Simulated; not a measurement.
System: a slab cut from Ti₂C (slab content Ti₁₀C₅), space group R-3m (No. 166).

Structure:
```
CELL_PARAMETERS angstrom
1.54180 0.89010 4.82730
-1.54180 0.89010 4.82730
0.00000 -1.78030 4.82730
ATOMIC_POSITIONS crystal
Ti 0.24530 0.24530 0.24530
Ti 0.75470 0.75470 0.75470
C 0.50000 0.50000 0.50000
```

One of the inputs:
```
crystal:
  lattice:
    - [3.0835144354, 0.0, 0.0]
    - [-1.5417572177, 4.9087090379, 0.0]
    - [0.0, 0.0, 26.8422219205]
  atoms:
    - { symbol: Ti, position: [0.1934623313, 0.3869246626, 0.2794105504] }
    - { symbol: C, position: [0.8239875529, 0.6479751058, 0.3043284978] }
    - { symbol: Ti, position: [0.4545127745, 0.9090255489, 0.3292464452] }
    - { symbol: Ti, position: [0.7427873666, 0.4855747332, 0.3772463015] }
    - { symbol: C, position: [0.3733125882, 0.7466251763, 0.4021642489] }
    - { symbol: Ti, position: [0.0038378097, 0.0076756195, 0.4270821963] }
    - { symbol: Ti, position: [0.2921124019, 0.5842248037, 0.4750820526] }
    - { symbol: C, position: [0.9226376234, 0.8452752468, 0.5] }
    - { symbol: Ti, position: [0.553162845, 0.10632569, 0.5249179474] }
    - { symbol: Ti, position: [0.8414374371, 0.6828748742, 0.5729178037] }
    - { symbol: C, position: [0.4719626587, 0.9439253174, 0.5978357511] }
    - { symbol: Ti, position: [0.1024878803, 0.2049757605, 0.6227536985] }
    - { symbol: Ti, position: [0.3907624724, 0.7815249448, 0.6707535548] }
    - { symbol: C, position: [0.0212876939, 0.0425753879, 0.6956715022] }
    - { symbol: Ti, position: [0.6518129155, 0.303625831, 0.7205894496] }
basis:
  ecutwfc: 420
kpoints:
  mp_grid: { grid: [12, 7, 1] }
hamiltonian:
  xc: pbe
scf:
  occupations: { method: gaussian, width: 0.1 }
output:
  forces: true
  eigenvalues: true
  write_density: true
  write_potential: true
  elf: true
  volumetric_format: npy
relax:
  adjacent_minimum: "off"
  f_tol: 0.02
  max_steps: 60
efield:
  axis: 3
  dipole_correction: true
  ramp_width: 0.04
```

Launched with:
```bash
dft run input.yaml --threads 2 --pin off --max-ram 5120MiB --backend cpu --events-out ev --progress --plain --runs-dir out
```

Calculation: spacing and rumpling of the atomic planes of a slab cut from the relaxed bulk cell along the Miller plane (conventional indices), bottom to top, after all atoms relax, plane waves with PAW datasets, Γ-centred k mesh. Level: PBE, no spin polarisation.

- space group in which the indices count: 166
- Miller index h: 1
- Miller index k: 0
- Miller index l: 1
- top plane: Ti
- bottom plane: Ti
- planes: 15
- surface cell: (1, 1)
- slab thickness as cut: 11.84 Å
- vacuum: 15 Å
- surface area: 15.14 Å²
- surface a: 3.084 Å
- surface b: 5.145 Å
- surface angle: 107.4 °
- slab atoms: 15
- wave cutoff: 420 eV
- k mesh: 12×7×1
- occupations: Gaussian
- smearing width: 0.1 eV
- boundary: dipole corrected

Predict the spacing change of each pair of planes. The cases: 1–2; 2–3; 3–4; 4–5; 5–6; 6–7; 7–8; 8–9; 9–10; 10–11; 11–12; 12–13; 13–14; 14–15.

The least value, −0.302 Å, is that of 1–2 and 14–15, and the largest, 0.157 Å, that of 2–3 and 13–14.

```json
{"pair of planes": "1–2", "spacing change (Å)": "-0.302", "spacing to next (Å)": "0.367", "content of the two planes": "Ti and C"}
{"pair of planes": "2–3", "spacing change (Å)": "0.157", "spacing to next (Å)": "0.826", "content of the two planes": "C and Ti"}
{"pair of planes": "3–4", "spacing change (Å)": "-0.084", "spacing to next (Å)": "1.205", "content of the two planes": "Ti and Ti"}
{"pair of planes": "4–5", "spacing change (Å)": "0.060", "spacing to next (Å)": "0.729", "content of the two planes": "Ti and C"}
{"pair of planes": "5–6", "spacing change (Å)": "-0.005", "spacing to next (Å)": "0.664", "content of the two planes": "C and Ti"}
{"pair of planes": "6–7", "spacing change (Å)": "-0.021", "spacing to next (Å)": "1.267", "content of the two planes": "Ti and Ti"}
{"pair of planes": "7–8", "spacing change (Å)": "0.018", "spacing to next (Å)": "0.687", "content of the two planes": "Ti and C"}
{"pair of planes": "8–9", "spacing change (Å)": "0.018", "spacing to next (Å)": "0.687", "content of the two planes": "C and Ti"}
{"pair of planes": "9–10", "spacing change (Å)": "-0.021", "spacing to next (Å)": "1.267", "content of the two planes": "Ti and Ti"}
{"pair of planes": "10–11", "spacing change (Å)": "-0.005", "spacing to next (Å)": "0.664", "content of the two planes": "Ti and C"}
{"pair of planes": "11–12", "spacing change (Å)": "0.060", "spacing to next (Å)": "0.729", "content of the two planes": "C and Ti"}
{"pair of planes": "12–13", "spacing change (Å)": "-0.084", "spacing to next (Å)": "1.205", "content of the two planes": "Ti and Ti"}
{"pair of planes": "13–14", "spacing change (Å)": "0.157", "spacing to next (Å)": "0.826", "content of the two planes": "Ti and C"}
{"pair of planes": "14–15", "spacing change (Å)": "-0.302", "spacing to next (Å)": "0.367", "content of the two planes": "C and Ti"}
```

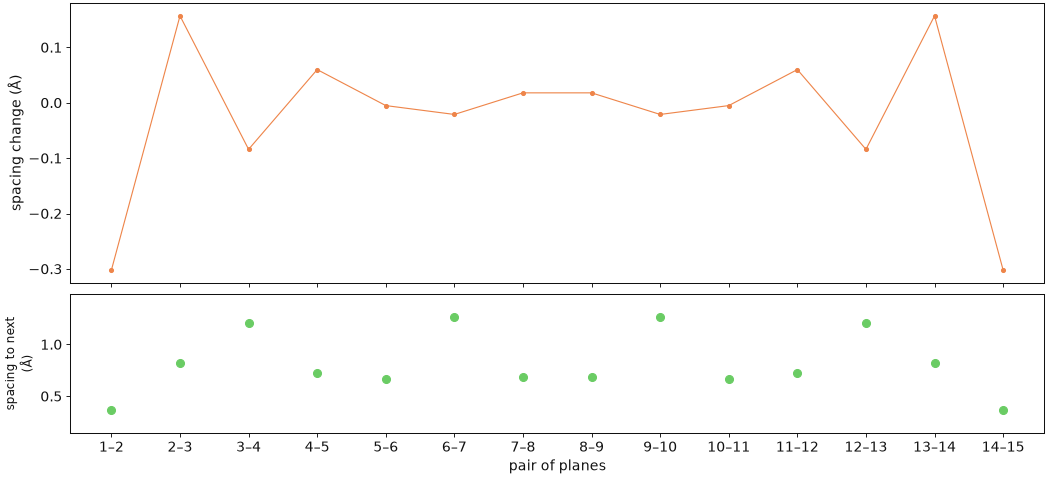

Keep in mind: k mesh lowers the symmetry; xc potential rough in thin density.

Wall time of the runs, where recorded: PBE single point (2 runs, 3 to 15 atoms), 34 s to 5.7 min each; PBE relaxation (15 atoms), 26 min. They ran on 2 threads of AMD EPYC (Zen 3). Each time covers all that its run computed. The hosts were shared with other jobs. The program was a development build.
